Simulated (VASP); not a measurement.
**Efg calculation, with input and output: Sn**

- system: Sn (I4/mmm, 1 atom in the cell)
- method: Kohn-Sham DFT of a periodic cell, PBE, VASP PAW PBE potentials, recommended, no spin polarisation (VASP 6.6.1)

The structure derives from an entry of the Crystallography Open Database. It belongs to a series of runs on one base structure; here: datasets made for the crystal in place of LAPW.

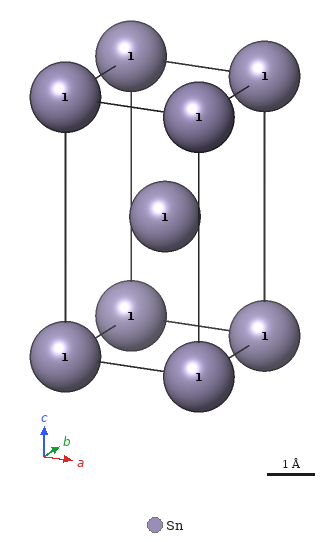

Figure 1. The structure as given in the input (spheres-only view of the cell 2 times as large as that of the calculation, set on its symmetry axes, seen at an oblique angle; atoms are numbered from 1 in the order of the input).

## INCAR
```
SYSTEM = Sn
PREC = Accurate
ENCUT = 520
EDIFF = 1E-8
ISMEAR = -1
SIGMA = 0.03
LREAL = .FALSE.
LASPH = .TRUE.
NELM = 100
ALGO = Fast
ISIF = 2
LWAVE = .FALSE.
LCHARG = .FALSE.
GGA = PE
LEFG = .TRUE.
NBANDS = 13
```

## KPOINTS
```
Automatic mesh
0
G
  18 18 18
  0 0 0
```

## POSCAR
```
Sn
1.0
   -1.5907500000      1.5907500000      2.9156500000
    1.5907500000     -1.5907500000      2.9156500000
    1.5907500000      1.5907500000     -2.9156500000
Sn
1
Direct
    0.0000000000      0.0000000000      0.0000000000
```

Hardware: 1 thread of Intel Xeon (Sapphire Rapids), 64 GiB of memory available, shared host.

Run as:
```bash
cat potpaw_PBE.64/Sn_d/POTCAR > POTCAR
mpirun -np 1 vasp_std > vasp.out
```

## OSZICAR
```
N       E                     dE             d eps       ncg     rms          rms(c)
DAV:   1     0.812377229755E+02    0.81238E+02   -0.72050E+03 12804   0.156E+03
DAV:   2     0.216498798053E+01   -0.79073E+02   -0.76599E+02 13175   0.338E+02
DAV:   3    -0.362570592479E+01   -0.57907E+01   -0.57717E+01 14956   0.742E+01
DAV:   4    -0.374999904577E+01   -0.12429E+00   -0.12426E+00 14697   0.117E+01
DAV:   5    -0.375445072504E+01   -0.44517E-02   -0.44516E-02 16671   0.215E+00    0.124E+00
RMM:   6    -0.374539684864E+01    0.90539E-02   -0.83736E-03 15911   0.120E+00    0.715E-01
RMM:   7    -0.374250481219E+01    0.28920E-02   -0.76213E-03 15969   0.103E+00    0.857E-02
RMM:   8    -0.374247122027E+01    0.33592E-04   -0.10302E-03 17268   0.472E-01    0.279E-02
RMM:   9    -0.374251409400E+01   -0.42874E-04   -0.40474E-04 18672   0.200E-01    0.186E-02
RMM:  10    -0.374251750088E+01   -0.34069E-05   -0.68682E-05 17138   0.122E-01    0.313E-03
RMM:  11    -0.374252044798E+01   -0.29471E-05   -0.40713E-05 20752   0.607E-02    0.507E-03
RMM:  12    -0.374252077666E+01   -0.32868E-06   -0.27353E-06 19925   0.156E-02    0.600E-03
RMM:  13    -0.374252070704E+01    0.69623E-07   -0.43879E-07 17783   0.716E-03    0.299E-03
RMM:  14    -0.374252066624E+01    0.40804E-07   -0.13558E-07 16533   0.328E-03    0.158E-03
RMM:  15    -0.374252064305E+01    0.23182E-07   -0.17646E-08 10368   0.148E-03    0.105E-03
RMM:  16    -0.374252060063E+01    0.42423E-07   -0.55734E-09  8955   0.864E-04    0.627E-04
RMM:  17    -0.374252059516E+01    0.54740E-08   -0.36838E-09  8416   0.813E-04
   1 F= -.37425206E+01 E0= -.37416381E+01  d E =-.176490E-02
```

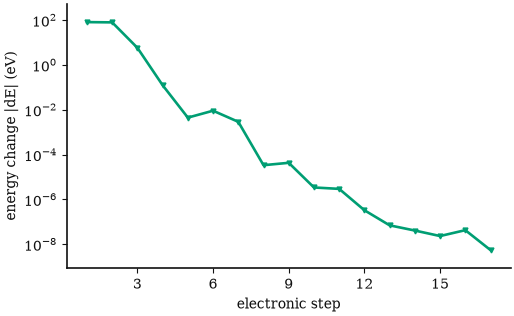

Figure 2. Convergence of the self-consistent field: energy change |dE| against the electronic step. It takes 17 electronic steps. The density is held fixed in the first few steps, and dE rises again when its update begins.

## Parts of OUTCAR
```
SYSTEM = Sn
   PREC = Accurate
   ENCUT = 520
   EDIFF = 1E-8
   ISMEAR = -1
   LREAL = .FALSE.
   LASPH = .TRUE.
   NELM = 100
   ISIF = 2
   GGA = PE

 ion  position               nearest neighbor table
   1  0.000  0.000  0.000-

  LATTYP: Found a body centered tetragonal cell.
 ALAT       =     3.1815000000
 C/A-ratio  =     1.8328775735

  Lattice vectors:

 A1 = (  -1.5907500000,   1.5907500000,   2.9156500000)
 A2 = (   1.5907500000,  -1.5907500000,   2.9156500000)
 A3 = (   1.5907500000,   1.5907500000,  -2.9156500000)

Analysis of symmetry for initial positions (statically):
=====================================================================
 Subroutine PRICEL returns:
 Original cell was already a primitive cell.

 Routine SETGRP: Setting up the symmetry group for a
 body centered tetragonal supercell.

 Subroutine GETGRP returns: Found 16 space group operations
 (whereof 16 operations were pure point group operations)
 out of a pool of 16 trial point group operations.

The static configuration has the point symmetry D_4h.

Analysis of symmetry for dynamics (positions and initial velocities):
=====================================================================
 Subroutine PRICEL returns:
 Original cell was already a primitive cell.

 Routine SETGRP: Setting up the symmetry group for a
 body centered tetragonal supercell.

 Subroutine GETGRP returns: Found 16 space group operations
 (whereof 16 operations were pure point group operations)
 out of a pool of 16 trial point group operations.

The dynamic configuration has the point symmetry D_4h.

 Subroutine INISYM returns: Found 16 space group operations
 (whereof 16 operations are pure point group operations),
 and found     1 'primitive' translations

----------------------------------------------------------------------------------------

                                     Primitive cell

  volume of cell :      29.5120

  direct lattice vectors                    reciprocal lattice vectors
    -1.590750000  1.590750000  2.915650000     0.000000000  0.314317146  0.171488347
     1.590750000 -1.590750000  2.915650000     0.314317146  0.000000000  0.171488347
     1.590750000  1.590750000 -2.915650000     0.314317146  0.314317146  0.000000000

  length of vectors
     3.682660186  3.682660186  3.682660186     0.358055193  0.358055193  0.444511571

  position of ions in fractional coordinates (direct lattice)
     0.000000000  0.000000000  0.000000000

  ion indices of the primitive-cell ions
   primitive index   ion index
                 1           1

----------------------------------------------------------------------------------------

 KPOINTS: Automatic mesh

Automatic generation of k-mesh.
 Grid dimensions read from file:
 generate k-points for:   18   18   18

 Generating k-lattice:

  Cartesian coordinates                     Fractional coordinates (reciprocal lattice)
     0.000000000  0.017462064  0.009527130     0.055555556 -0.000000000  0.000000000
     0.017462064  0.000000000  0.009527130    -0.000000000  0.055555556  0.000000000
     0.017462064  0.017462064  0.000000000     0.000000000  0.000000000  0.055555556

  Length of vectors
     0.019891955  0.019891955  0.024695087

  Shift w.r.t. Gamma in fractional coordinates (k-lattice)
     0.000000000  0.000000000  0.000000000

 Subroutine IBZKPT returns following result:
 ===========================================

 Found    480 irreducible k-points:

 Following reciprocal coordinates:
            Coordinates               Weight
  0.000000  0.000000  0.000000      1.000000
  0.055556  0.000000 -0.000000      8.000000
  0.111111  0.000000 -0.000000      8.000000
  0.166667  0.000000  0.000000      8.000000
  0.222222 -0.000000  0.000000      8.000000
  0.277778  0.000000  0.000000      8.000000
  0.333333  0.000000  0.000000      8.000000
  0.388889  0.000000  0.000000      8.000000
  0.444444 -0.000000  0.000000      8.000000
  0.500000 -0.000000  0.000000      4.000000
  0.055556  0.055556  0.000000      8.000000
  0.111111  0.055556  0.000000     16.000000
  0.166667  0.055556 -0.000000     16.000000
  0.222222  0.055556  0.000000     16.000000
  0.277778  0.055556  0.000000     16.000000
  0.333333  0.055556  0.000000     16.000000
  0.388889  0.055556  0.000000     16.000000
  0.444444  0.055556  0.000000     16.000000
  0.500000  0.055556  0.000000     16.000000
 -0.444444  0.055556 -0.000000     16.000000
 -0.388889  0.055556  0.000000     16.000000
 -0.333333  0.055556  0.000000     16.000000
 -0.277778  0.055556 -0.000000     16.000000
 -0.222222  0.055556 -0.000000     16.000000
 [... further k-points ...]
   k-points           NKPTS =    480   k-points in BZ     NKDIM =    480   number of bands    NBANDS=     13
   number of dos      NEDOS =    301   number of ions     NIONS =      1
   total plane-waves  NPLWV =  21952
   dimension x,y,z NGX =    28 NGY =   28 NGZ =   28
   dimension x,y,z NGXF=    56 NGYF=   56 NGZF=   56
   ions per type =               1
   NGX,Y,Z   is equivalent  to a cutoff of  12.64, 12.64, 12.64 a.u.
   NGXF,Y,Z  is equivalent  to a cutoff of  25.28, 25.28, 25.28 a.u.
 SYSTEM =  Sn
   PREC   = accura    normal or accurate (medium, high low for compatibility)
   ISTART =      0    job   : 0-new  1-cont  2-samecut
   ICHARG =      2    charge: 1-file 2-atom 10-const
   ISPIN  =      1    spin polarized calculation?
   LNONCOLLINEAR =      F non collinear calculations
   LSORBIT =      F    spin-orbit coupling
   LASPH  =      T    aspherical Exc in radial PAW
   ENCUT  =  520.0 eV  38.22 Ry    6.18 a.u.   6.85  6.85  6.85*2*pi/ulx,y,z
   NELM   =    100;   NELMIN=  2; NELMDL= -5     # of ELM steps
   EDIFF  = 0.1E-07   stopping-criterion for ELM
   LREAL  =      F    real-space projection
   EDIFFG = 0.1E-06   stopping-criterion for IOM
   NSW    =      0    number of steps for IOM
   IBRION =     -1    ionic relax: 0-MD 1-quasi-New 2-CG
   NFREE  =      0    steps in history (QN), initial steepest desc. (CG)
   ISIF   =      2    stress and relaxation
   ISYM   =      2    0-nonsym 1-usesym 2-fastsym
   POTIM  = 0.5000    time-step for ionic-motion
   TEBEG  =    0.0;   TEEND  =   0.0 temperature during run
   PSTRESS=    0.0 pullay stress
   NELECT =      14.0000    total number of electrons
   NUPDOWN=      -1.0000    fix difference up-down
   EMIN   =  10.00;   EMAX   =-10.00  energy-range for DOS
   EFERMI =   0.00;   METHOD = LEGACY
   ISMEAR =    -1;   SIGMA  =   0.03  broadening in eV -4-tet -1-fermi 0-gaus
   EFERMI_NEDOS =   21; number of points for ismear=-14 and -15
   IALGO  =     68    algorithm
   IMIX   =      4    mixing-type and parameters
     AMIX     =   0.40;   BMIX     =  1.00
     AMIX_MAG =   1.60;   BMIX_MAG =  1.00
  volume/ion in A,a.u.               =      29.51       199.16
  Fermi-wavevector in a.u.,A,eV,Ry     =   1.276785  2.412774 22.179943  1.630180
  Thomas-Fermi vector in A             =   2.409421
   LORBIT       =      0    0 simple, 1 ext, 2 COOP (PROOUT), +10 PAW based schemes
   GGA     = PE    functional components
   LHFCALC =     F    Hartree Fock is set to
   AEXX    =    0.0000 exact exchange contribution
   IVDW    =     0    specifies the selected vdW correction
   LEPSILON=     F    determine dielectric tensor
   LRPA    =     F    only Hartree local field effects (RPA)
 non-spin polarized calculation
 RMM-DIIS sequential band-by-band and
  energy-cutoff  :      520.00
  volume of cell :       29.51
 maximum number of plane-waves:       814
   NGX = 13   NGY = 13   NGZ = 13

 number of electron      13.9999997 magnetization

 Free energy of the ion-electron system (eV)
  ---------------------------------------------------
  ext. energy  EPLUGINS =         0.00000000
  ---------------------------------------------------
  free energy    TOTEN  =        -3.74252060 eV

  energy without entropy =       -3.74075570  energy(sigma->0) =       -3.74163815

 E-fermi :   7.1655     XC(G=0):  -9.9677     alpha+bet :-12.2466

 val. band max:        7.1618068400   @ k =  -0.2778   0.3333   0.1667
 cond. band min:       7.1702011474   @ k =  -0.2222  -0.4444   0.1667
 fundamental gap:      0.0083943074
 Fermi energy:         7.1655172545

 k-point     1 :       0.0000    0.0000    0.0000
  band No.  band energies     occupation
      1     -14.4918      2.00000
      2     -14.4155      2.00000
      3     -14.3278      2.00000
      4     -14.3278      2.00000
      5     -14.2379      2.00000
      6      -3.4307      2.00000
      7      12.9092      0.00000
      8      14.4194      0.00000
      9      14.4194      0.00000
     10      17.7180      0.00000
     11      18.1940      0.00000
     12      18.3389      0.00000
     13      18.6285      0.00000

 k-point     2 :       0.0556    0.0000   -0.0000
  band No.  band energies     occupation
      1     -14.4871      2.00000
      2     -14.4133      2.00000
      3     -14.3294      2.00000
      4     -14.3267      2.00000
      5     -14.2399      2.00000
      6      -3.3701      2.00000
      7      12.7048      0.00000
      8      13.8279      0.00000
      9      14.4200      0.00000
     10      17.4512      0.00000
     11      17.8804      0.00000
     12      18.4164      0.00000
     13      18.8831      0.00000

 k-point     3 :       0.1111    0.0000   -0.0000
  band No.  band energies     occupation
      1     -14.4751      2.00000
      2     -14.4059      2.00000
      3     -14.3338      2.00000
      4     -14.3235      2.00000
      5     -14.2454      2.00000
      6      -3.1881      2.00000
      7      11.9831      0.00000
      8      12.7490      0.00000
      9      14.4262      0.00000
     10      16.5357      0.00000
     11      17.8362      0.00000
     12      18.9140      0.00000
     13      19.6929      0.00000

 k-point     4 :       0.1667    0.0000    0.0000
  band No.  band energies     occupation
      1     -14.4616      2.00000
      2     -14.3908      2.00000
      3     -14.3392      2.00000
      4     -14.3187      2.00000
      5     -14.2536      2.00000
      6      -2.8848      2.00000
      7      10.5661      0.00000
      8      12.0323      0.00000
      9      14.4481      0.00000
     10      15.7450      0.00000
     11      17.7677      0.00000
     12      19.7196      0.00000
     13      20.4712      0.00000

 k-point     5 :       0.2222   -0.0000    0.0000
  band No.  band energies     occupation
      1     -14.4520      2.00000
      2     -14.3729      2.00000
      3     -14.3384      2.00000
      4     -14.3134      2.00000
      5     -14.2632      2.00000
      6      -2.4613      2.00000
      7       8.9707      0.00000
      8      11.4632      0.00000
      9      14.4956      0.00000
     10      15.1006      0.00000
     11      17.7419      0.00000
     12      20.6255      0.00000
     13      21.0390      0.00000

 [... the levels of 18 k-points are left out ...]

 k-point    24 :      -0.2222    0.0556   -0.0000
  band No.  band energies     occupation
      1     -14.4442      2.00000
      2     -14.3694      2.00000
      3     -14.3438      2.00000
      4     -14.3165      2.00000
      5     -14.2665      2.00000
      6      -2.5083      2.00000
      7       9.3637      0.00000
      8      11.6707      0.00000
      9      14.1587      0.00000
     10      15.1792      0.00000
     11      18.0455      0.00000
     12      19.7714      0.00000
     13      20.3232      0.00000

 [... further k-points ...]

------------------------ aborting loop because EDIFF is reached ----------------------------------------

  FORCE on cell =-STRESS in cart. coord.  units (eV):
  Direction    XX          YY          ZZ          XY          YZ          ZX
  --------------------------------------------------------------------------------------
  -------------------------------------------------------------------------------------
  Total       -0.1459152     -0.1459152     -0.6504950      0.0000000      0.0000000      0.0000000
  in kB       -7.9215806     -7.9215806    -35.3146814      0.0000000      0.0000000      0.0000000
  external PRESSURE =     -17.0526142 kB  Pullay stress =       0.0000000 kB

 VOLUME and BASIS-vectors are now :
 -----------------------------------------------------------------------------
  energy-cutoff  :      520.00
  volume of cell :       29.51
      direct lattice vectors                 reciprocal lattice vectors
    -1.590750000  1.590750000  2.915650000     0.000000000  0.314317146  0.171488347
     1.590750000 -1.590750000  2.915650000     0.314317146  0.000000000  0.171488347
     1.590750000  1.590750000 -2.915650000     0.314317146  0.314317146  0.000000000

 POSITION                                       TOTAL-FORCE (eV/Angst)
 -----------------------------------------------------------------------------------
      0.00000      0.00000      0.00000         0.000000     -0.000000      0.000000
 -----------------------------------------------------------------------------------
    total drift:                               -0.000000     -0.000000     -0.000000

  FREE ENERGIE OF THE ION-ELECTRON SYSTEM (eV)
  ---------------------------------------------------
  free  energy   TOTEN  =        -3.7425205952 eV

  energy  without entropy=       -3.7407556976  energy(sigma->0) =       -3.74163815

 Electric field gradients (V/A^2)
---------------------------------------------------------------------
 ion       V_xx      V_yy      V_zz      V_xy      V_xz      V_yz
---------------------------------------------------------------------
   1     -42.006   -42.006    84.011    -0.001    -0.001    -0.001
---------------------------------------------------------------------

 Electric field gradients after diagonalization (V/A^2)
 (convention: |V_zz| > |V_xx| > |V_yy|)
----------------------------------------------------------------------
 ion       V_xx      V_yy      V_zz     asymmetry (V_yy - V_xx)/ V_zz
----------------------------------------------------------------------
   1     -42.007   -42.004    84.011       0.000
----------------------------------------------------------------------

           NMR quadrupolar parameters

 Cq : quadrupolar parameter    Cq=e*Q*V_zz/h
 eta: asymmetry parameters     (V_yy - V_xx)/ V_zz
 Q  : nuclear electric quadrupole moment in mb (millibarn)
----------------------------------------------------------------------
 ion       Cq(MHz)       eta       Q (mb)
----------------------------------------------------------------------
   1       0.203       0.000       1.000
----------------------------------------------------------------------
```

## CONTCAR
```
Sn
   1.00000000000000
    -1.5907500000000001    1.5907500000000001    2.9156499999999999
     1.5907500000000001   -1.5907500000000001    2.9156499999999999
     1.5907500000000001    1.5907500000000001   -2.9156499999999999
  Sn
     1
Direct
     0.0000000000000000    0.0000000000000000    0.0000000000000000

  0.00000000E+00  0.00000000E+00  0.00000000E+00
```

## Key numbers

| quantity | value |
| --- | --- |
| outcome | converged |
| space group (tolerance 0.01 Å) | I4/mmm (139) |
| electrons treated | 14 |
| free energy | −3.7425 eV |
| Fermi energy of the self-consistent step | 7.166 eV |
| gap on the k-point mesh | none (metallic) |
| pressure | −1.71 GPa |
| largest force (length of the vector) | under 0.001 eV/Å |
| wall time | 2.6 min |
| peak memory | 0.28 GiB |
